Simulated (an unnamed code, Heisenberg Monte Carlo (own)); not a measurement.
**Two sublattices by hand: the ordering temperature of CaNi5**

CaNi5 holds two kinds of magnetic site. Work out the mean-field ordering temperature by hand from the computed couplings, and check the program's value.

Calculated with the unnamed code; PBE; plane-wave spin-polarised DFT, collinear, default PAW files, exchange couplings from one run's states.

In doubt: couplings from runs with rigid moments are approximate, which bears on exchange couplings and what follows from them.

### Step 1. Starting point

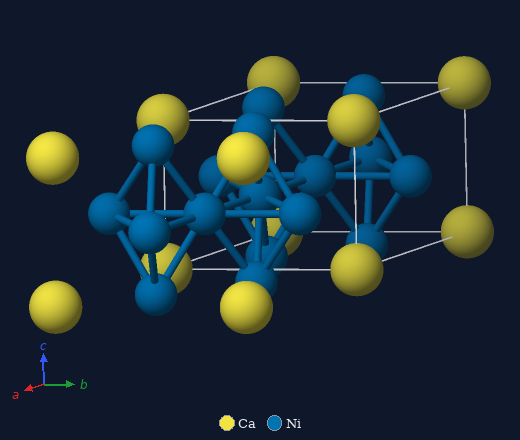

Start, viewed from a free direction; calcium yellow, nickel blue. 2×1×1 cells are drawn. Some periodic images of atoms are drawn too.

### Step 2. The couplings

The input, input.yaml:

```yaml
crystal:
  lattice:
    - [4.8749353285, 0.0, 0.0]
    - [-2.4374676643, 4.2218178363, 0.0]
    - [0.0, 0.0, 3.89506798]
  atoms:
    - { symbol: Ca, position: [0.0, 0.0, 0.0] }
    - { symbol: Ni, position: [0.5, 0.0, 0.5], spin: 0.4 }
    - { symbol: Ni, position: [0.5, 0.5, 0.5], spin: 0.4 }
    - { symbol: Ni, position: [0.0, 0.5, 0.5], spin: 0.4 }
    - { symbol: Ni, position: [0.33333333, 0.66666667, 0.0], spin: 0.4 }
    - { symbol: Ni, position: [0.66666667, 0.33333333, 0.0], spin: 0.4 }
magnetization:
  spin_polarized: true
kpoints:
  mp_grid: { grid: [8, 8, 10] }
  band_path:
    path:
      - [0.0, 0.0, 0.0]
      - [0.5, 0.0, 0.0]
      - [0.3333333333, 0.3333333333, 0.0]
      - [0.0, 0.0, 0.0]
      - [0.0, 0.0, 0.5]
      - [0.5, 0.0, 0.5]
      - [0.3333333333, 0.3333333333, 0.5]
    npoints: 11
hamiltonian:
  xc: pbe
scf:
  occupations: { method: fermi_dirac, width: 0.1 }
  lower_state_search: "off"
output:
  write_bands: true
  eigenstates:
    nscf_kmesh: { grid: [10, 10, 12] }
    top_band: c75
    exchange_couplings: { magnetic: [{ species: Ni }] }
checkpoint:
  read: ground.run
```

Run with:

```bash
$ dft run input.yaml --threads 4 --pin off --max-ram 8192MiB --backend cpu --events-out ev --progress --plain --runs-dir out
```

Numbers of over 12 decimals in the logs are rounded to 6 here.

Output:

```text
[...]
k-point 0 ↑: bands = [... 46 lower, 14.0724, 14.6487, 14.6879, 14.6879, 16.0549, 16.4444, 16.7796, 16.7796, ... 8 higher]
  k-point 1 ↑: bands = [... 46 lower, 14.0840, 14.5730, 14.5730, 14.6488, 15.7989, 16.0395, 16.7328, 16.7328, ... 8 higher]
  k-point 2 ↑: bands = [... 46 lower, 14.1424, 14.2723, 14.2723, 14.6489, 14.6574, 15.9877, 16.5909, 16.5909, ... 8 higher]
  k-point 59 ↓: bands = [... 46 lower, 14.3239, 14.3632, 14.4322, 14.7849, 14.9729, 15.3347, 15.5820, 16.3163, ... 8 higher]
[key lines of the parts left out:]
SCF converged after 3 iterations
Magnetization: 1.7798 μB (50.8899 up, 49.1101 down)
Free energy (F): -31016.204448 eV
Fermi energy:    14.732601 eV
```

Elapsed: 40 min, on 4 threads of Intel Xeon 6975P-C (Granite Rapids), shared host; peak memory 4.2 GiB; 2.7 h of CPU time.

This run about the ferromagnetic state, at constrained moments, gave the couplings below, with E = −Σ J_ij e_i·e_j over ordered pairs of unit vectors. The magnetic atoms fall into two kinds: Ni(A) (Ni2, Ni3 and Ni4) and Ni(B) (Ni5 and Ni6). For one atom of each kind the table lists the shells whose term z × |J| reaches 10 % of the larger total from either end (a cut chosen so that the result stays within 4 % of the full sum); s is +1 for parallel and −1 for opposed moments in this state.

| from | to | distance (Å) | z | s | J (meV) | z s J (meV) |
| --- | --- | --- | --- | --- | --- | --- |
| Ni(A) | Ni(A) | 2.44 | 4 | +1 | 3.76 | 15.0 |
| Ni(A) | Ni(B) | 2.40 | 4 | +1 | 3.23 | 12.9 |
| Ni(A) | Ni(B) | 4.20 | 8 | +1 | 0.272 | 2.18 |
| Ni(B) | Ni(A) | 2.40 | 6 | +1 | 3.23 | 19.4 |
| Ni(B) | Ni(A) | 4.20 | 12 | +1 | 0.272 | 3.26 |

### Step 3. The molecular fields

Let m_A and m_B be the thermal means along each atom's own direction. Each pair counts twice, so an atom of kind a feels h_a = 2 Σ_b M_ab m_b, with M_ab the sum of z s J from a to the atoms of kind b. For classical unit spins m_a ≈ h_a/(3 k_BT) near the transition, so order sets in where k_BT = (2/3) λ, with λ the largest eigenvalue of M.

| M (meV) | to Ni(A) | to Ni(B) |
| --- | --- | --- |
| from Ni(A) | 15.04 | 15.10 |
| from Ni(B) | 22.64 | 0 |

λ = (M_AA + M_BB)/2 + √[((M_AA − M_BB)/2)² + M_AB M_BA] = 7.52 + √[(7.52)² + 341.8] = 27.5 meV, so T = 2 × 27.48 / (3 × 0.08617) = 213 K. The program, with all shells, gives 205 K.

### Step 4. Results

```
largest eigenvalue of M               : 27.5 meV
mean-field temperature by hand        : 213 K
mean-field temperature of the program : 205 K
```

In words: The 2 × 2 matrix gives a mean-field temperature of 213 K, 3.5 % from the program's value. The eigenvector has m_B/m_A = 0.82: just below the transition Ni(A) carries the larger order. With fluctuations the other estimates are 127 K by Tyablikov, 141 K by Monte Carlo (own code), smoothed heat-capacity peak and 155 K by its susceptibility peak.

To bear in mind: On simple test lattices, Monte Carlo cells of this size put the heat-capacity peak about 5 % under the transition. In sibling runs with other settings (the kind of rotation; 1 of 1 at rigid moments) this order has 150 K in mean field. This exercise is set only for crystals whose listed pairs give the program's mean-field value within 4 %, so that agreement is no test of the method. Temperatures are for classical spins of fixed length. Moments collapsed or turned in other starts, so a Heisenberg model is a rough guide here. The cell is a computed entry of a database, at its computed volume; whether it is the phase that this substance takes at low temperature was not checked, so the results belong to this structure alone. The program's own search for lower states was off in the run that this rests on.

[Logs and program files are shortened in this print: banners, set-up blocks, solver, clock and traceback lines can be left out without a mark of their own.]

[Logs are printed without paths, hosts, clocks, repeated set-up lines and the standing remarks that a program may print on its own settings, such as how far it seeks lower states.]

[Hosts, paths, dates, database ids (printed as entryN), source tags and the programs' standing remarks are cut or masked in the printed files.]

[Where a cell is said to come from a database of computed structures, the database is the Materials Project.]
